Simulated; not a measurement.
# 1H-MoSe₂ bilayer: density of states by element and shell

1H-MoSe₂ bilayer, a = 3.292 Å in the plane. Computed with PBEsol (a plane-wave cutoff of 420 eV and 12 × 12 × 1 k-points). The curves are smoothed (Gaussian, σ = 0.12 eV). Zero is the top of the valence band.

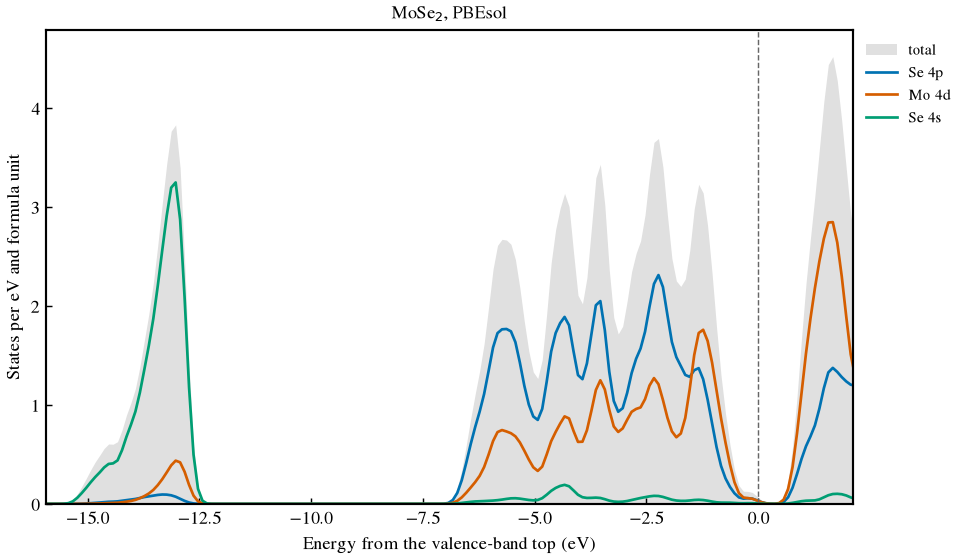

## Questions

1. Which shell gives the states between −15.3 and −12.5 eV, and how many electrons per formula unit do they hold?
2. What are the lowest empty states made of?
3. Which shell makes up most of the top of the valence band?
4. How wide is the gap?

## Answers

1. Mainly Se 4s (82 %); 4 electrons.
2. Mostly Mo 4d (63 %) with Se 4p (31 %), counted over 1.5 eV from the edge.
3. Mainly Mo 4d (65 %) with Se 4p (31 %), counted over the uppermost 1 eV.
4. About 0.8 eV.

PBEsol as a rule gives too small a gap.

Cost of the run (SCF, states at listed k-points, fields at the nuclei and DOS, PBEsol, MoSe2, 6 atoms, k-mesh 12×12×1, cutoff 420 eV): 20 s of wall time on 4 threads of Arm Neoverse V2, shared host.
